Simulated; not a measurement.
# Single-point calculation of SnF$_{4}$

- system: SnF$_{4}$ (5 atoms in the cell)
- method: DFT PBEsol, scalar-relativistic, plane waves, PAW, no spin polarisation

The structure derives from an entry of the Crystallography Open Database. It belongs to a series of runs on one base structure; here: atom 4 (F) moved by (-0.100, -0.200) A along [1 1 0] and z. Figures and captions count atoms from 1; the log counts them from 0 in places.

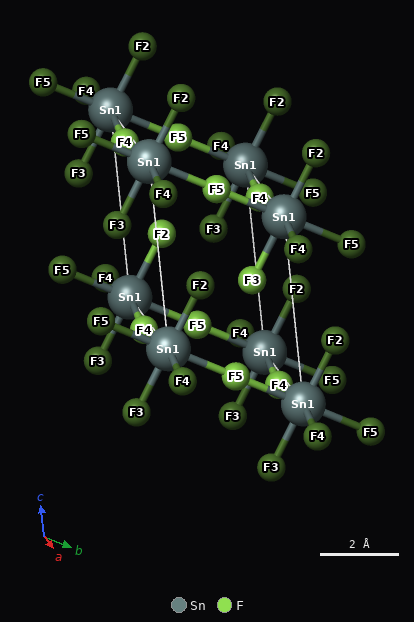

**Figure 1.** The input geometry (ball-and-stick view of the cell of the calculation, set on other vectors, seen slightly off an axis; neighbours outside the cell are drawn fainter; atoms are numbered from 1 in the order of the input). An atom can appear more than once, as a periodic image. Near neighbours in the periodic cell (some may lie outside the picture): Sn has 6 F at 1.88 to 2.11 Å; F has 1 Sn at 1.88 Å; F has 2 Sn at 1.97 to 2.11 Å.

Key numbers:

```csv
quantity,value
outcome,converged
space group (tolerance 0.01 Å),P1 (1)
electrons treated,42
free energy,−9152.0998 eV
Fermi energy,4.331 eV
gap on the k-point mesh,3.42 eV
pressure,4.36 GPa
largest force (length of the vector),1.421 eV/Å
hardware,"1 thread of Arm Neoverse V1, 24 GiB of memory available, shared host"
wall time,66 s
peak memory,0.63 GiB
```

The input:
```yaml
crystal:
  lattice:
    - [-2.025, 2.025, 3.965]
    - [2.025, -2.025, 3.965]
    - [2.025, 2.025, -3.965]
  atoms:
    - { symbol: Sn, position: [0.0, 0.0, 0.0] }
    - { symbol: F, position: [0.237, 0.237, 0.0] }
    - { symbol: F, position: [0.763, 0.763, 0.0] }
    - { symbol: F, position: [0.4573198923, -0.0426801077, 0.4650811466] }
    - { symbol: F, position: [0.0, 0.5, 0.5] }
basis:
  ecutwfc: 420
kpoints:
  mp_grid: { grid: [8, 8, 8] }
hamiltonian:
  xc: pbesol
scf:
  occupations: { method: gaussian, width: 0.05 }
output:
  forces: true
  stress: true
  eigenvalues: true
  write_density: true
  write_potential: true
  elf: true
  volumetric_format: npy
```

Launched with:
```bash
dft run input.yaml --threads 1 --pin off --max-ram 2560MiB --backend cpu --events-out ev --progress --plain --runs-dir out
```

The program's output:
```
Engine: dft, aarch64-unknown-linux-gnu
Pseudopotentials: kind: paw
Pseudopotential: Sn, paw, valence charge 14, recommended cutoff 420 eV (normal), Sn.paw
Pseudopotential: F, paw, valence charge 7, recommended cutoff 420 eV (normal), F.paw
Functional definition: PBEsol
  exchange = pbesol_x
  correlation = pbesol_c
Crystal: 5 atoms, lattice volume = 65.036 Å³
Basis set: ecut = 420 eV, 1273 PW (Γ), exchange–correlation on 72×72×72 points (8 copies of the dense FFT grid, shifted against one another)
Bands: 26, of which v1, the nominal top of the filled ones, is band 21 counted from 1 (20 counted from 0)
Symmetry: 1 space group operations
Space group: P1 (ITA 1), of the structure as read, at distance tolerance 4.0e-5 Å
k-points: 260 of 512 (time reversal used)
Non-local potential: Sn, projectors of the file, l = 0: 2, l = 1: 2, l = 2: 2, l = 3: 2
Non-local potential: F, projectors of the file, l = 0: 2, l = 1: 2, l = 2: 1
PAW form: soft (Blöchl's): semilocal exchange-correlation on the pseudo side does not see the compensation charge
PAW frozen core: Sn, regenerated for the run's functional, and the local potential with it (the file was generated under x = pbe(κ = 0.804, μ = 0.2195149727645171), c = pbe(β = 0.06672455060314922))
PAW frozen core: F, regenerated for the run's functional, and the local potential with it (the file was generated under x = pbe(κ = 0.804, μ = 0.2195149727645171), c = pbe(β = 0.06672455060314922))
PAW one-centre angular grid: Sn, 590 points (default); XC on 64 Gauss nodes
PAW one-centre angular grid: F, 110 points (default); XC on 64 Gauss nodes
Initial density: superposition of atomic densities (neutral atoms: chi_scale 0, normalization atom), corrected by the library's trained network
Initial wavefunctions: pseudopotential atomic-orbital guess
Functional: x = pbesol(κ = 0.804, μ = 0.12345679012345678), c = pbesol(β = 0.046)
SCF iter   1: F=—  HF=-9152.124742 eV  |F-HF|=—  |Δ(HF+E_count)|=         —  Δρ=1.48e-2  dr2=8.69e-2  ethr=1.77e-3  ⟨swp⟩=6.1  Hψ=33113  notcnv=0
preconditioner: auto → none  [insulator: Δε(μ)=3.324 eV  Ē_g=20.292 eV  σ=0.050 eV  W_gap=1.00  n_scr=14 (ndim 8)  ℏωp=29.8 eV  f_vac=0.113  D(μ)=0.00/eV (n_scr^D=0)  ε∞_Penn≈3.2]
SCF iter   2: F=—  HF=-9152.104008 eV  |F-HF|=—  |Δ(HF+E_count)|=   2.07e-2  Δρ=6.03e-3  dr2=1.34e-2  ethr=2.07e-4  ⟨swp⟩=2.2  Hψ=15381  notcnv=0  defer=260
SCF iter   3: F=—  HF=-9152.099709 eV  |F-HF|=—  |Δ(HF+E_count)|=   4.30e-3  Δρ=1.07e-3  dr2=3.31e-4  ethr=3.18e-5  ⟨swp⟩=2.0  Hψ=10717  notcnv=0  defer=260
SCF iter   4: F=—  HF=-9152.099748 eV  |F-HF|=—  |Δ(HF+E_count)|=   3.88e-5  Δρ=4.93e-4  dr2=1.11e-4  ethr=7.87e-7  ⟨swp⟩=2.0  Hψ=11442  notcnv=0  defer=260
SCF iter   5: F=—  HF=-9152.099728 eV  |F-HF|=—  |Δ(HF+E_count)|=   1.92e-5  Δρ=1.42e-4  dr2=5.06e-6  ethr=2.65e-7  ⟨swp⟩=2.0  Hψ=9143  notcnv=0  defer=260
SCF iter   6: F=—  HF=-9152.099767 eV  |F-HF|=—  |Δ(HF+E_count)|=   3.88e-5  Δρ=2.26e-5  dr2=1.05e-7  ethr=1.20e-8  ⟨swp⟩=2.7  Hψ=12824  notcnv=0  defer=260
SCF iter   7: F=-9152.099767 eV  HF=-9152.099767 eV  |F-HF|=1.51e-9  |Δ(HF+E_count)|=   2.52e-7  Δρ=8.55e-6  dr2=2.64e-8  ethr=2.38e-10  ⟨swp⟩=12.3  Hψ=47522  notcnv=0
SCF 1 converged in 7 iterations: F = -9152.099767 eV  dr2 = 2.64e-8
  greatest PAW one-centre occupation: 0.997 electrons in one spin orbital (limit 2), on the Sn atom at site 0 (counted from 0), in its partial waves of l = 2
```

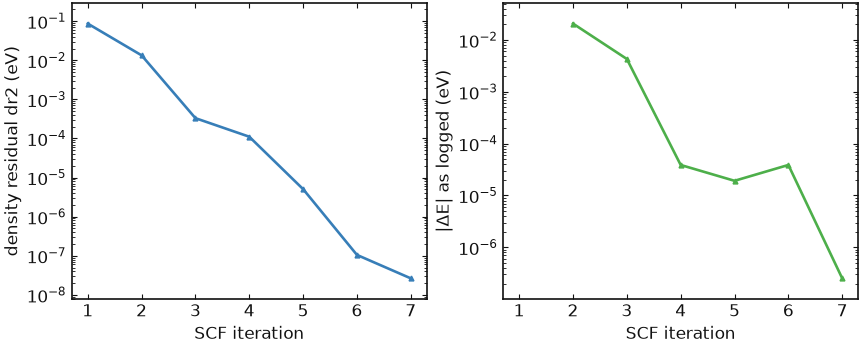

**Figure 2.** Convergence of the self-consistent field: density residual dr2 and size of the energy change against the SCF iteration. The residual falls at every step.

```
SCF converged after 7 iterations
Free energy (F): -9152.099767 eV
Harris-Foulkes:  -9152.099767 eV  (|F-HF|=1.51e-9)
Internal energy: -9152.099767 eV  (E = F + TS)
E sigma→0 (E₀):  -9152.099767 eV
Fermi energy:    4.330690 eV
--- Per-component energies (eV) ---
  E_band       = -299.703736
  E_kinetic    = 1012.976752
  E_local      = -3441.418901  (includes V_loc(G=0)·N_el)
  E_nonlocal   = 268.772901
  E_hartree    = 1497.477620
  E_xc         = -688.162498
  E_vxc        = -496.244716  (∫ρ·V_xc dr)
  E_paw        = -4853.306825  (= ΣΔE_a)
  E_vpaw       = -638.752970  (= ΣTr[D̂ρ^β])
  E_aug_tail   = 0.008163  (compensation charges beyond the density's cutoff)
  E_ewald      = -2948.901590
  E_core_change = 0.454610  (= ΣΔE_core)
  E_smearing   = -0.000000  (= −TS)
  E_closure    = 0.000000  (closes the sum)
  Σ components = -9152.099767   (vs F -9152.099767, Δ=0.00e0)
--- Forces (eV/Å), atoms counted from 1 ---
  atom   1  Sn     0.00994370    -0.95883313    -0.02077311
  atom   2  F     -0.01724476    -0.09156424     0.09805340
  atom   3  F      0.01509693    -0.18212929    -0.56712016
  atom   4  F      0.10304597     1.34044836     0.46072209
  atom   5  F     -0.11085642    -0.10794428     0.02908637
  max |Σ_I F_I| component: 3.14e-5 eV/Å
--- Stress (GPa, compression-positive) ---
        4.431069      -0.154542       0.019587
       -0.154542       4.687150      -0.278764
        0.019587      -0.278765       3.963852
  P = ⅓ Tr σ = 4.3607 GPa (43.607 kbar)
--- Band table (eV; the first three rows and the last of 260) ---
  k-point 0: bands = ["-19.6071", "-19.4742", "-18.8632", "-17.1806", "-16.3993", "-16.2821", "-16.2715", "-15.0329", "-14.4499", "-2.7658", "-2.6186", "-1.2879", "-0.5061", "0.5031", "0.5427", "0.5951", "1.3258", "1.4077", "1.4670", "2.3740", "2.4027", "6.0424", "14.1820", "15.1154", "15.2509", "16.5334"]
  k-point 1: bands = ["-19.5219", "-19.3921", "-18.8475", "-17.2040", "-16.4046", "-16.2838", "-16.2739", "-15.2537", "-14.5174", "-3.3003", "-2.3149", "-1.1444", "-0.0059", "0.3318", "0.4414", "0.6382", "1.3069", "1.5500", "1.5792", "2.1180", "2.3963", "6.5232", "14.1971", "14.6250", "15.1800", "16.2556"]
  k-point 2: bands = ["-19.2843", "-19.1794", "-18.8092", "-17.2597", "-16.4177", "-16.2913", "-16.2798", "-15.7924", "-14.6981", "-4.2092", "-1.4236", "-0.7804", "-0.0672", "0.0935", "0.7489", "0.9440", "1.1250", "1.5178", "1.8183", "1.9994", "2.4002", "7.7049", "13.1969", "13.8672", "15.1213", "16.0815"]
  k-point 259: bands = ["-19.6157", "-19.5122", "-18.5514", "-17.5181", "-16.3988", "-16.2775", "-16.2670", "-15.0329", "-14.4259", "-2.8908", "-2.7493", "-1.0480", "-0.1899", "0.4108", "0.4636", "0.4843", "0.7101", "1.5718", "1.5929", "2.4568", "2.4714", "7.2549", "12.9467", "15.0981", "15.5265", "15.8277"]
```

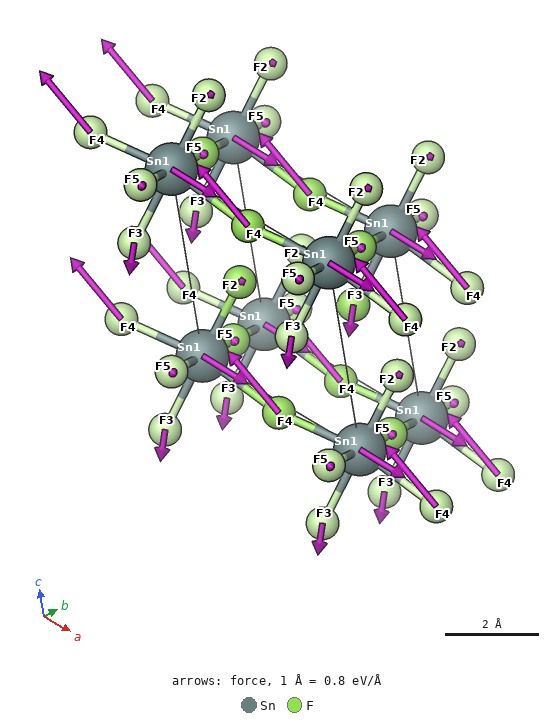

**Figure 3.** Forces on the atoms as pink arrows (ball-and-stick view of the cell of the calculation, set on other vectors, seen slightly off an axis; neighbours outside the cell are drawn fainter; atoms are numbered from 1 in the order of the input). The largest act on F4 (1.42 eV/Å); Sn1 (0.96 eV/Å); F3 (0.60 eV/Å). The geometry is not a stationary point of this energy.

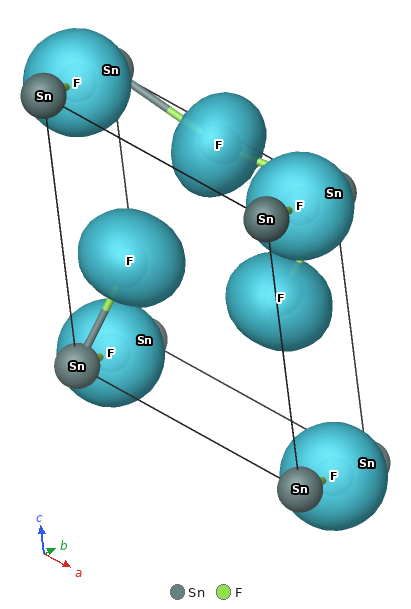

**Figure 4.** Isosurface of the ELF at 0.7 (cyan), seen slightly off an axis. Only the valence region is drawn (cores and ρ < 0.01 e/Å³ removed). Sticks mark near contacts. The outline is the cell set on symmetry axes. Values along the shortest contacts: Sn–F (1.88 Å): the ELF is about 0.25 at the midpoint. Sn–F (1.97 Å): the ELF is about 0.20 at the midpoint. Core electrons are frozen (PAW), so the fields are smoothed inside the atomic spheres.

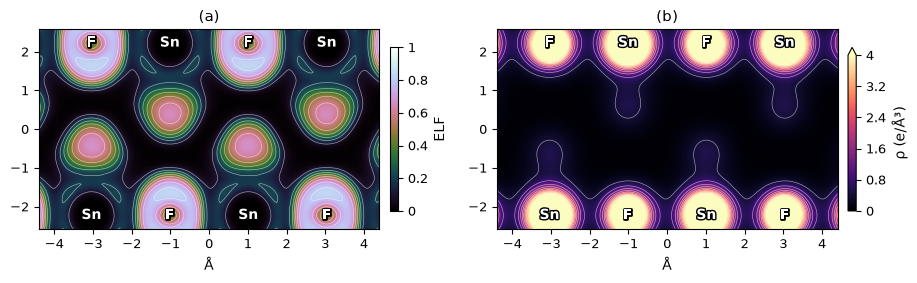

**Figure 5.** (a) electron localisation function; (b) valence pseudo-density on the (100) plane of the conventional cell. Sn–F (2.02 Å): ρ is about 0.62 e/Å³ halfway; the ELF is about 0.15 at the midpoint. Away from the nuclei the density in this plane falls to 0.03 e/Å³ at its lowest.
